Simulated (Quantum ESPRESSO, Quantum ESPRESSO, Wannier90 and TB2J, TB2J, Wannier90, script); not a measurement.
## NaFeO2: a test of exchange couplings that could not be completed

Aim: exchange couplings of NaFeO2 from a Wannier model, and a test of them on the energies of other orders.

Main program and level: Quantum ESPRESSO, Wannier90 and TB2J; PBE, plane waves, collinear spins.

The database entry behind the starting cell differs from later determinations by our own check (an axis about 1.0 % short against later determinations), so it need not match the best structure at ambient conditions.

**1. The structure**

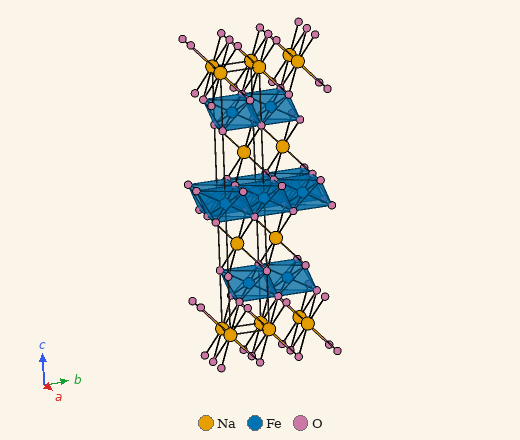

Start, viewed slightly off an axis; sodium orange, iron blue, oxygen pink. 1×2×1 cells are drawn. This picture shows the conventional cell, with its axes. Some periodic images of atoms are drawn too.

The cell is taken from the Crystallography Open Database. 

**2. Self-consistent run**

Isotropic couplings come from the two spin channels of a collinear state, so this run has no spin–orbit coupling. It also sets the energy scale for the windows.

Starting order: parallel moments.

The input, scf.in:

```
&control
  calculation = 'scf', prefix = 'w', outdir = './tmp', pseudo_dir = './pseudo'
/
&system
  ibrav = 0, nat = 4, ntyp = 3
  ecutwfc = 68
  occupations = 'smearing', smearing = 'fd', degauss = 0.003675
  nbnd = 25
  nspin = 2
  starting_magnetization(2) = 0.375
/
&electrons
  conv_thr = 1e-09, mixing_beta = 0.4, mixing_mode = 'plain', electron_maxstep = 100
/
CELL_PARAMETERS angstrom
 1.50936887 0.87143452 5.31135646
 -1.50936887 0.87143452 5.31135646
 0.00000000 -1.74286905 5.31135646
ATOMIC_SPECIES
 Na 1.0 Na.upf
 Fe 1.0 Fe.upf
 O 1.0 O.upf
ATOMIC_POSITIONS crystal
 Na 0.00000000 0.00000000 0.00000000
 Fe 0.50000000 0.50000000 0.50000000
 O 0.77800000 0.77800000 0.77800000
 O 0.22200000 0.22200000 0.22200000
K_POINTS automatic
 7 7 7 0 0 0
```

Run with:

```
OMP_NUM_THREADS=1 mpirun -n 4 pw.x -nk 4 -in scf.in > scf.out
```

Numbers of over 12 decimals in the logs are rounded to 6 here.

Output:

```text
[excerpt: banner, timings and solver notes left out]
Program PWSCF v.7.5 starts
     bravais-lattice index     =            0
     lattice parameter (alat)  =      10.5636  a.u.
     unit-cell volume          =     282.8678 (a.u.)^3
     number of atoms/cell      =            4
     number of atomic types    =            3
     number of electrons       =        37.00
     number of Kohn-Sham states=           25
     kinetic-energy cutoff     =      68.0000  Ry
     charge density cutoff     =     272.0000  Ry
     scf convergence threshold =      1.0E-09
     mixing beta               =       0.4000
     number of iterations used =            8  plain     mixing
     Exchange-correlation= PBE
                           (   1   4   3   4   0   0   0)
     celldm(1)=  10.563569  celldm(2)=   0.000000  celldm(3)=   0.000000
     celldm(4)=   0.000000  celldm(5)=   0.000000  celldm(6)=   0.000000
     crystal axes: (cart. coord. in units of alat)
               a(1) = (   0.270012   0.155892   0.950153 )
               a(2) = (  -0.270012   0.155892   0.950153 )
               a(3) = (   0.000000  -0.311783   0.950153 )
     reciprocal axes: (cart. coord. in units 2 pi/alat)
               b(1) = (  1.851767  1.069118  0.350821 )
               b(2) = ( -1.851767  1.069118  0.350821 )
               b(3) = (  0.000000 -2.138237  0.350821 )
     PseudoPot. # 1 for Na read from file:
     ./pseudo/Na.upf
     Pseudo is Norm-conserving, Zval =  9.0
     Generated using ONCVPSP code by D. R. Hamann
     PseudoPot. # 2 for Fe read from file:
     ./pseudo/Fe.upf
     Pseudo is Norm-conserving + core correction, Zval = 16.0
     Generated using ONCVPSP code by D. R. Hamann
     PseudoPot. # 3 for O  read from file:
     ./pseudo/O.upf
     Pseudo is Norm-conserving + core correction, Zval =  6.0
     Generated using ONCVPSP code by D. R. Hamann
     atomic species   valence    mass     pseudopotential
     Na                9.00     1.00000     Na( 1.00)
     Fe               16.00     1.00000     Fe( 1.00)
     O                 6.00     1.00000     O ( 1.00)
     Starting magnetic structure
     atomic species   magnetization
     Na              0.000
     Fe              0.375
     O               0.000
[... cut ...]
          k =-0.2645 1.3746 0.1504 (  2685 PWs)   bands (ev):
   -76.0265 -42.0717 -42.0389 -41.8412 -41.8146 -13.8699 -13.7535 -13.6855
    -8.4124  -7.7306   3.8698   4.5004   5.3646   6.2570   6.4404   7.8003
    10.5185  11.0993  11.3103  12.5534  13.1968  15.8357  19.3787  20.3432
    21.8295
          k = 1.3227 0.7637-0.2005 (  2692 PWs)   bands (ev):
   -76.0281 -42.0598 -42.0302 -41.8457 -41.8185 -13.8309 -13.7228 -13.7059
    -8.7704  -7.6526   3.9470   4.7998   5.3175   6.1265   6.8892   7.9412
    10.6970  11.1538  11.1832  12.3178  13.4012  15.2236  18.9248  20.9223
    21.3951
          k =-0.0000 0.0000 0.4511 (  2672 PWs)   bands (ev):
   -76.0308 -42.0193 -42.0193 -41.8558 -41.8264 -13.7545 -13.6934 -13.6934
    -9.4585  -7.5497   4.6173   4.8315   4.8315   6.7052   7.9128   7.9128
    10.6761  10.6761  11.2520  13.6421  13.6421  14.0501  16.5976  18.9527
    25.9758
          k =-0.0000 1.8328 0.1504 (  2693 PWs)   bands (ev):
   -76.0303 -42.0331 -42.0227 -41.8532 -41.8240 -13.7406 -13.7365 -13.7025
    -9.2607  -7.5752   4.4060   4.8189   4.9672   6.9935   7.3454   7.5422
    10.7637  10.9522  11.2870  12.8056  13.4997  14.7017  17.2576  19.7953
    23.8083
     the Fermi energy is    10.6344 ev
!    total energy              =    -408.25765991 Ry
     estimated scf accuracy    <          1.2E-10 Ry
     smearing contrib. (-TS)   =      -0.00190220 Ry
     internal energy E=F+TS    =    -408.25575771 Ry
     The total energy is F=E-TS. E is the sum of the following terms:
     one-electron contribution =    -244.06125539 Ry
     hartree contribution      =     139.51318313 Ry
     xc contribution           =     -66.25556462 Ry
     ewald contribution        =    -237.45212083 Ry
     total magnetization       =     3.81 Bohr mag/cell
     absolute magnetization    =     3.81 Bohr mag/cell
     convergence has been achieved in  20 iterations
     XML data file, charge density, pseudopotentials, collected wavefunctions
     Called by init_run:
     Called by electrons:
     Called by c_bands:
     Called by *egterg:
     Called by h_psi:
                                        0.00s GPU  (    1468 calls)
     General routines
     Parallel routines
=------------------------------------------------------------------------------=
   JOB DONE.
=------------------------------------------------------------------------------=
=------------------------------------------------------------------------------=
   JOB DONE.
=------------------------------------------------------------------------------=
```

It took 2 min on 4 MPI ranks of Arm Neoverse V1, shared host.

This step gave:

```yaml
fermi_energy: 10.63 eV
magnetization: 3.81 μB
absolute_magnetization: 3.81 μB
```

Spin moment in the sphere by atom:

| atom | spin moment in the sphere (μB) |
| --- | --- |
| Na1 | 0.01 |
| Fe2 | 3.08 |
| O3 | 0.17 |
| O4 | 0.17 |

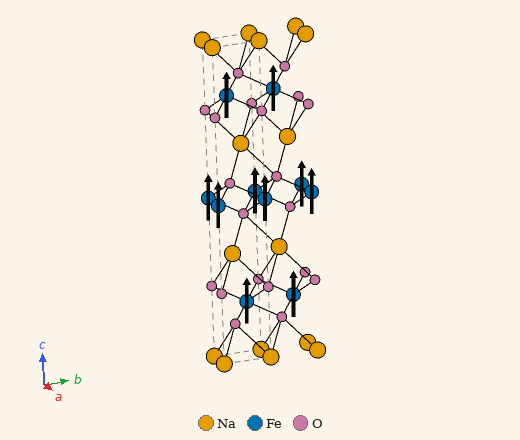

Spin moment in the sphere as arrows, the longest 3.08 μB. Up and down stand for the sign. Arrows give size and sign along the axis of quantisation, drawn up and down the page. Bonds to atoms that aren't drawn are left out. 1×2×1 conventional cells are drawn. Some periodic images of atoms are drawn too.

The run ends ferromagnetic, in the typed pattern.

**3. States on the Wannier mesh**

This interface needs every point of a uniform mesh, without symmetry, and many empty states for the outer window.

The input, nscf.in:

```
&control
  calculation = 'nscf', prefix = 'w', outdir = './tmp', pseudo_dir = './pseudo', verbosity = 'low'
/
&system
  ibrav = 0, nat = 4, ntyp = 3
  ecutwfc = 68
  occupations = 'smearing', smearing = 'fd', degauss = 0.003675
  nbnd = 31
  nspin = 2
  starting_magnetization(2) = 0.375
  nosym = .true., noinv = .true.
/
&electrons
  conv_thr = 1e-09, mixing_beta = 0.4, mixing_mode = 'plain', electron_maxstep = 100, diago_full_acc = .true.
/
CELL_PARAMETERS angstrom
 1.50936887 0.87143452 5.31135646
 -1.50936887 0.87143452 5.31135646
 0.00000000 -1.74286905 5.31135646
ATOMIC_SPECIES
 Na 1.0 Na.upf
 Fe 1.0 Fe.upf
 O 1.0 O.upf
ATOMIC_POSITIONS crystal
 Na 0.00000000 0.00000000 0.00000000
 Fe 0.50000000 0.50000000 0.50000000
 O 0.77800000 0.77800000 0.77800000
 O 0.22200000 0.22200000 0.22200000
K_POINTS crystal
64
 0.0000000000 0.0000000000 0.0000000000 0.01562500
 0.0000000000 0.0000000000 0.2500000000 0.01562500
 0.0000000000 0.0000000000 0.5000000000 0.01562500
 ... (the rest of the uniform mesh)
```

Run with:

```
OMP_NUM_THREADS=1 mpirun -n 4 pw.x -nk 4 -in nscf.in > nscf.out
```

Output:

```text
[excerpt: banner, timings and solver notes left out]
[banner, memory and clock lines left out]
     bravais-lattice index     =            0
     lattice parameter (alat)  =      10.5636  a.u.
     unit-cell volume          =     282.8678 (a.u.)^3
     number of atoms/cell      =            4
     number of atomic types    =            3
     number of electrons       =        37.00
     number of Kohn-Sham states=           31
     kinetic-energy cutoff     =      68.0000  Ry
     charge density cutoff     =     272.0000  Ry
[...]
new r_m :   0.1441 (alat units)  1.5225 (a.u.) for type    3
     The potential is recalculated from file :
     ./tmp/w.save/charge-density
     Starting wfcs are   23 randomized atomic wfcs +    8 random wfcs
     Band Structure Calculation
     End of band structure calculation
     Number of k-points >= 100: set verbosity='high' to print the bands.
     the Fermi energy is    10.6883 ev
     (compare with:    10.6344 eV, computed in scf)
     XML data file, pseudopotentials, collected wavefunctions
                                        0.00s GPU  (    1033 calls)
                                        0.00s GPU  (    1033 calls)
```

The job ended after 63 s (4 MPI ranks; 4.2 min of CPU time).

**4. The interface to Wannier90, spin up**

Overlaps and projections are written for Wannier90; the same call with spin_component = 'down' serves the other channel.

The input, pw2wan.in:

```
&inputpp
  outdir = './tmp', prefix = 'w', seedname = 'w_up'
  write_mmn = .true., write_amn = .true., spin_component = 'up'
/
```

Run with:

```
OMP_NUM_THREADS=1 mpirun -n 4 pw2wannier90.x -in pw2wan.in > pw2wannier90_up.out
```

Output:

```text
[excerpt: banner, timings and solver notes left out]
[banner, memory and clock lines left out]
     Reading nscf_save data
     ./tmp/w.save/
     IMPORTANT: XC functional enforced from input :
     Exchange-correlation= PBE
                           (   1   4   3   4   0   0   0)
     Any further DFT definition will be discarded
     Please, verify this is what you really want
     Check: negative core charge=   -0.000010
     Reading collected, re-writing distributed wavefunctions
      Spin CASE ( up )
  Wannier mode is: standalone
  -----------------
  *** Reading nnkp
[...]
[... cut ...]
   -0.000000   -0.000000    0.632802  1  2  1    1.000000
   -0.000000   -0.000000    0.632802  1  3  1    1.000000
  Reading data about k-point neighbours
  All neighbours are found
  Opening pp-files
  *** Compute  A projections
  Number of local k points =      128
  AMN calculated
  ---------------
  *** Compute  M
  ---------------
  Number of local k points =      128
  MMN calculated
  *** Orbital terms are not computed
  *** SHC terms are not computed
  ----------------
  *** Write bands
  ----------------
  *** Plot info is not printed
  *** Parity info is not printed
  ------------
  *** Stop pp
  ------------
     Internal routines:
     Internal routines:
```

Wall time 12 s (4 MPI ranks).

**5. Wannier90, spin up**

The subspace is chosen for smoothness across the zone with the frozen states kept; with no localisation steps the functions are the projections of the trial orbitals on that subspace.

The input, w_up.win:

```
num_wann = 14
num_bands = 23
exclude_bands = 1-8
dis_win_max = 27.67
dis_froz_max = 12.63
dis_num_iter = 200
dis_conv_tol = 1e-7
dis_mix_ratio = 0.8
num_iter = 0
conv_tol = 1e-6
conv_window = 4
num_print_cycles = 50
guiding_centres = true
write_hr = true
write_xyz = true
begin projections
f=0.500000,0.500000,0.500000:s;d
f=0.778000,0.778000,0.778000:s;p
f=0.222000,0.222000,0.222000:s;p
end projections
begin unit_cell_cart
ang
 1.50936887 0.87143452 5.31135646
 -1.50936887 0.87143452 5.31135646
 0.00000000 -1.74286905 5.31135646
end unit_cell_cart
begin atoms_frac
Na 0.00000000 0.00000000 0.00000000
Fe 0.50000000 0.50000000 0.50000000
O 0.77800000 0.77800000 0.77800000
O 0.22200000 0.22200000 0.22200000
end atoms_frac
mp_grid = 4 4 4
begin kpoints
 0.0000000000 0.0000000000 0.0000000000
 0.0000000000 0.0000000000 0.2500000000
 0.0000000000 0.0000000000 0.5000000000
 ... (the rest of the uniform mesh)
end kpoints
```

Run with:

```
OMP_NUM_THREADS=1 mpirun -n 4 wannier90.x w_up > wannier90_up.out
```

Output:

```text
[excerpt: banners, tables of k-points and intermediate centres left out]
                                    SYSTEM
                                    ------
                              Lattice Vectors (Ang)
                    a_1     1.509369   0.871435   5.311356
                    a_2    -1.509369   0.871435   5.311356
                    a_3     0.000000  -1.742869   5.311356
                   Unit Cell Volume:      41.91668  (Ang^3)
                        Reciprocal-Space Vectors (Ang^-1)
                    b_1     2.081395   1.201694   0.394324
[...]
 All done: wannier90 exiting
```

Read from the output:

* gauge-invariant spread: 7.862 Å²
* diagonal spread: 0.002979 Å²
* off-diagonal spread: 2.471 Å²
* total spread: 10.34 Å²

Interpolated by postw90 (geninterp) along a path through the zone, the model misses the run's bands near the Fermi energy by 17 meV r.m.s. (83 meV at most).

**6. Wannier90, spin down**

w_dn.win is the same file as w_up.win; the overlaps are those of the other spin channel.

Run with:

```
OMP_NUM_THREADS=1 mpirun -n 4 wannier90.x w_dn > wannier90_dn.out
```

Output:

```text
[excerpt: banners, tables of k-points and intermediate centres left out]
                                    SYSTEM
                                    ------
                              Lattice Vectors (Ang)
                    a_1     1.509369   0.871435   5.311356
                    a_2    -1.509369   0.871435   5.311356
                    a_3     0.000000  -1.742869   5.311356
                   Unit Cell Volume:      41.91668  (Ang^3)
                        Reciprocal-Space Vectors (Ang^-1)
                    b_1     2.081395   1.201694   0.394324
[...]
 All done: wannier90 exiting
```

Numbers from this step:

* gauge-invariant spread: 8.407 Å²
* diagonal spread: 0.003589 Å²
* off-diagonal spread: 2.553 Å²
* total spread: 10.96 Å²

Interpolated by postw90 (geninterp) along a path through the zone, the model misses the run's bands near the Fermi energy by 9.2 meV r.m.s. (25 meV at most).

**7. Couplings by TB2J**

Run with:

```
OMP_NUM_THREADS=1 wann2J.py --posfile POSCAR --efermi 10.6344 --kmesh 9 9 9 --elements Fe --prefix_up w_up --prefix_down w_dn --emin -21.7 --nz 60 --rcut 8 --np 1 --output_path TB2J_results > tb2j.out
```

Output:

```text
TB2J version 0.9.22
Copyright (C) 2018-2026  TB2J group.
This software is distributed with the 2-Clause BSD License, without any warranty. For more details, see the LICENSE file delivered with this software.
Reading atomic structure from file ./POSCAR.
Reading Wannier90 hamiltonian: spin up.
Reading Wannier90 hamiltonian: spin down.
Starting to calculate exchange.
Using CPU for calculation.
starting to prepare eigenvalues and eigenvectors for 729 k-points...
Finished preparing eigenvalues and eigenvectors.
starting to prepare eigenvalues and eigenvectors for 729 k-points...
Finished preparing eigenvalues and eigenvectors.
A gap is found at -21.877799, set emin to it.
Green's function Calculation started.
All calculation finished. The results are in TB2J_results directory.
```

The first shells as TB2J gives them (meV; mean, least and largest), not tested:

| pair | distance (Å) | pairs | mean | least | largest |
| --- | --- | --- | --- | --- | --- |
| Fe-Fe | 3.019 | 6 | -15.8 | -15.9 | -15.7 |
| Fe-Fe | 5.229 | 6 | 1.65 | 1.59 | 1.68 |
| Fe-Fe | 5.590 | 6 | 0.0646 | 0.0613 | 0.0713 |
| Fe-Fe | 6.037 | 6 | 2.88 | 2.85 | 2.89 |
| Fe-Fe | 6.353 | 6 | -0.0622 | -0.0649 | -0.0567 |

(Continued in part 2 of 2.)

[Logs and program files are shortened in this print: banners, set-up blocks, solver, clock and traceback lines can be left out without a mark of their own.]

[Logs are printed without paths, hosts, clocks, repeated set-up lines and the standing remarks that a program may print on its own settings, such as how far it seeks lower states.]

[Hosts, paths, dates, database ids (printed as entryN), source tags and the programs' standing remarks are cut or masked in the printed files.]

[Where a cell is said to come from a database of computed structures, the database is the Materials Project.]

[Lattice constants of own cells that a recipe calls measured were typed without a cited source.]
